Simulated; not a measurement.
# SrO (Fm-3m): Mg_i (void), q = +2, part 2 of 2

Aim: the structure, spin and electronic states of Mg_i (void) in SrO (Fm-3m) with charge +2. The model is a cell of 54 host atoms with 1 Mg put in.

Plane-wave PAW DFT, r2SCAN; relaxation and single points of a defect supercell at fixed charge in a uniform background.

So far: Starting point; Relaxation, r2SCAN.

## (3) Single point on the relaxed structure

Level of this step: plane-wave PAW DFT, r2SCAN; single point of a charged defect supercell on the structure relaxed with r2SCAN; PAW set soft_1.

The relaxed structure is kept and the sampling changed to a 2×2×2 shifted mesh. This run also reports how far each state near the gap is spread.

The sampling is now a 2×2×2 shifted mesh.

qp2.point/input.yaml

```yaml
crystal:
  checkpoint: "../qp2.relax.run"
  host: checkpoint
total_charge: 2
basis:
  ecutwfc: 500
  xc_grid: 2
hamiltonian:
  xc: r2scan
  pseudopotentials: { kind: paw, paw: { folder: soft_1 } }
kpoints:
  mp_grid: { grid: [2, 2, 2], shift: [0.5, 0.5, 0.5] }
scf:
  occupations: { method: fermi_dirac, width: 0.01 }
  max_iter: 100
output:
  forces: true
  eigenvalues: true
  charged_corrections:
    epsilon: 3.86
    static_epsilon: 21.43
    defect_position: [0.25, 0.25, 0.916667]
  eigenstates: { localisation: true }
  populations: true
checkpoint:
  read: "../qp2.relax.run"
  write: "../qp2.point.run"
  compress: false
  write_wavefunctions: false
  write_every: 100000
```

The run is started by

```bash
> dft run input.yaml --threads 4 --pin off --max-ram 15073MiB --backend cpu --events-out ev --progress --plain --runs-dir out
```

Numbers of over 12 decimals in the logs are rounded to 6 here.

The log of the run:

```text
[...]
crystal.checkpoint: the structure is that of <dir>, a `relax` run, at its step 5: its result, under r2scan at a charge of 2 e; 55 atoms read, 0 with a starting moment; crystal.structure_sha256 for this input is
[...]
Crystal: 55 atoms, lattice volume = 927.516 Å³
Basis set: ecut = 500 eV, 23505 PW (Γ), exchange–correlation on 160×160×160 points (8 copies of the dense FFT grid, shifted against one another)
Bands: 275, of which v1, the nominal top of the filled ones, is band 220 counted from 1 (219 counted from 0)
Symmetry: 1 space group operations
[...]
k-points: 4 of 8 (time reversal used)
[...]
SCF iter   1: F=—  HF=-113375.503604 eV  |F-HF|=—  |Δ(HF+E_count)|=         —  Δρ=4.84e-4  dr2=2.29e-3  dr2_τ=1.20e-4  ethr=2.38e-7  ⟨swp⟩=16.0  Hψ=11307  notcnv=0
eigensolver tolerance schedule calibrated: the retry pair's looser diagonalisation under-reported the residual by θ = 0.54 (0.13/decade); [...]
[...]
SCF iter   2: F=—  HF=-113375.503141 eV  |F-HF|=—  |Δ(HF+E_count)|=   4.63e-4  Δρ=2.37e-4  dr2=2.45e-4  dr2_τ=9.07e-5  ethr=2.38e-7  ⟨swp⟩=2.0  Hψ=2024  notcnv=0  defer=5
[...]
SCF iter   6: F=-113375.504850 eV  HF=-113375.504850 eV  |F-HF|=1.12e-9  |Δ(HF+E_count)|=   8.47e-8  Δρ=1.91e-6  dr2=2.00e-8  dr2_τ=4.27e-9  ethr=1.30e-11  ⟨swp⟩=12.5  Hψ=7486  notcnv=0
SCF 1 converged in 6 iterations: F = -113375.504850 eV  dr2 = 2.00e-8
[...]
SCF converged after 6 iterations
Free energy (F): -113375.504850 eV
[...]
Internal energy: -113375.504850 eV  (E = F + TS)
E sigma→0 (E₀):  -113375.504850 eV
Fermi energy:    9.682387 eV
[...]
--- Forces (eV/Å), atoms counted from 1 ---
  atom   1  Sr    -0.01557149    -0.01981294     0.01678329
  atom   2  O     -0.00168785    -0.00187062    -0.00925639
  [... 2 atoms left out ...]
  atom   5  Sr     0.01958583     0.01564332     0.01938541
  [... 2 atoms left out ...]
  atom   8  O      0.00873761    -0.01020970    -0.01317094
  atom   9  Sr     0.01592050     0.01020964    -0.00972525
  [... 1 atom left out ...]
  atom  11  Sr    -0.01628332     0.01563795    -0.02042689
  [... 8 atoms left out ...]
  atom  20  O     -0.01136514     0.00699941    -0.01530866
  [... 2 atoms left out ...]
  atom  23  Sr     0.02219684    -0.01919097    -0.01297609
  [... 2 atoms left out ...]
  atom  26  O      0.00935905     0.01071090     0.00977269
  [... 3 atoms left out ...]
  atom  30  O     -0.01097807    -0.01100023     0.00948536
  [... 24 atoms left out ...]
  atom  55  Mg    -0.00031218     0.00863745    -0.00212396
  max |Σ_I F_I| component: 8.14e-3 eV/Å
--- Charged-cell corrections in eV (Makov–Payne, q = +2.000 e, ε = 3.860 of the electrons, 21.430 with the ions) ---
[...]
E_corr1          = +2.209667  (monopole, q²α_M/2εL)
  F Makov-Payne    = n/a  (the rows are of the electrons' constant alone; dft place-levels tells what screens the charge)
[...]
--- Band table (eV) ---
[...]
[... further k-points left out ...]
--- Löwdin populations: 55 sites ---
  site symbol       q [e]
     0     Sr      8.3020
     1      O      7.3740
  [... 2 atoms left out ...]
     4     Sr      8.3017
  [... 2 atoms left out ...]
     7      O      7.3751
     8     Sr      8.3262
  [... 1 atom left out ...]
    10     Sr      8.3017
  [... 8 atoms left out ...]
    19      O      7.3750
  [... 2 atoms left out ...]
    22     Sr      8.3018
  [... 2 atoms left out ...]
    25      O      7.3750
  [... 3 atoms left out ...]
    29      O      7.3751
  [... 24 atoms left out ...]
    54     Mg      8.4825
  spilling = 0.017662 (of n_electrons = 440.000000)
```

The job ended after 2.2 min (4 threads of Arm Neoverse V1, shared host; peak memory 5.7 GiB).

Under r2SCAN at a 2×2×2 shifted mesh the largest force component on this structure is 0.02 eV/Å.

From eigenstates.tsv, first k-point; energies on the run's zero. The participation number counts the atoms that a state is spread over, of 55; bands count from 0.

```
spin  band  energy (eV)  occupation  participation  largest share on  share
both   214        7.491        2.00           22.8               O32   0.08
both   215        7.502        2.00           17.9               O54   0.12
both   216        7.503        2.00           18.0               O40   0.14
both   217        7.549        2.00           10.4                O6   0.23
both   218        7.618        2.00           10.6                O6   0.21
both   219        7.618        2.00           10.5                O6   0.21
both   220       11.961        0.00           47.5              Sr53   0.04
both   221       11.961        0.00           47.6               Sr1   0.04
both   222       12.013        0.00           46.5              Sr17   0.04
both   223       12.425        0.00           48.5               Sr5   0.03
both   224       12.444        0.00           47.4              Sr11   0.04
```

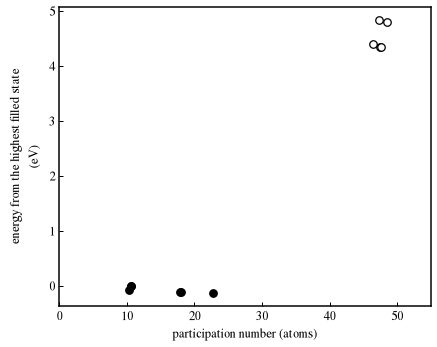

States next to the filling edge at the first k-point: energy against spread. Filled marks are occupied, open marks empty.

Under r2SCAN at the first k-point of a 2×2×2 shifted mesh, the highest filled state is spread over 11 of 55 atoms, and the lowest empty one, 4.34 eV above it, is spread over 48 of 55 atoms.

Valence electrons by atom (Löwdin), nearest atoms first, with the excess over far atoms of the same element, which can also hold differences between inequivalent host sites (the log counts sites from 0):

```
atom  distance from the centre (Å)  electrons  excess
Mg55                          0.01      8.482       -
 O30                          1.97      7.375   0.006
  O8                          1.97      7.375   0.006
 O20                          1.98      7.375   0.006
 O26                          1.98      7.375   0.006
 Sr5                          2.60      8.302  -0.025
Sr11                          2.60      8.302  -0.025
Sr23                          2.61      8.302  -0.025
```

From the caveats of place-levels on the r2SCAN run of this state at a 2×2×2 shifted mesh, each cut to its opening words:

- charge +2: how wide its charge is, is not read beside other atoms or cores, and a band state would take no correction
- charge +2: its alignment with the host at atomic sites is doubtful: the mean over the far sites moves by -0.0756 eV from their farther parts to their nearer, more than [...]
- charge +2: its displacements don't fall off away from the defect: farther atoms stand 0.027 Å off the host's places

## (4) What came out

```
charge                                                                 : +2
total moment                                                           : none, the run has no spin polarisation
energy gained in the first finished relaxation of this state as set up : 6.80 eV, from the start as set up
largest displacement from the places given at the start                : 0.37 Å
neighbours of Mg55                                                     : O 1.97, O 1.97, O 1.97, O 1.98, Sr 2.60, Sr 2.60, Sr 2.61, Sr 2.61 Å
highest filled state at the first k-point                              : spread over 11 of 55 atoms
lowest empty state at the first k-point                                : 4.34 eV above it, spread over 48 of 55 atoms
```

In words: At charge +2 the cell relaxes by 6.80 eV from its start (a figure that depends in part on that start) in its first finished relaxation; after the last one (r2SCAN) atoms stand up to 0.37 Å from the places given at the start; at the first k-point the highest filled state is spread over 11 of 55 atoms and the lowest empty one lies 4.34 eV above it. place-levels (r2SCAN) holds charge +2 at 0 μB, and puts (+2/+1) at 3.77 eV above the valence top, with a gap of 3.80 eV. The energy fell by 6.802 eV from the randomly displaced start; against the sites as typed, Sr11 ends farthest off, by 0.37 Å, once the mean shift is taken out. Against a neutral run at the same places, place-levels reads the difference in charge as wide (3.88 Å where it is widest against the cell, wide from 1.55 Å); the carrier so read can be that of either run. What this leaves open: r2SCAN makes the gap too small and tends to spread out bound carriers.

[Logs are printed without paths, hosts, clocks, repeated set-up lines and the standing remarks that a program may print on its own settings, such as how far it seeks lower states.]

[Hosts, paths, dates, database ids (printed as entryN), source tags and the programs' standing remarks are cut or masked in the printed files.]

[A defect's name tells the site on which it was built; relaxed atoms can leave that site.]

[For some hosts the program warned that the k-mesh of the response run may be too coarse for force constants and the static dielectric constant; such warnings are not shown here.]
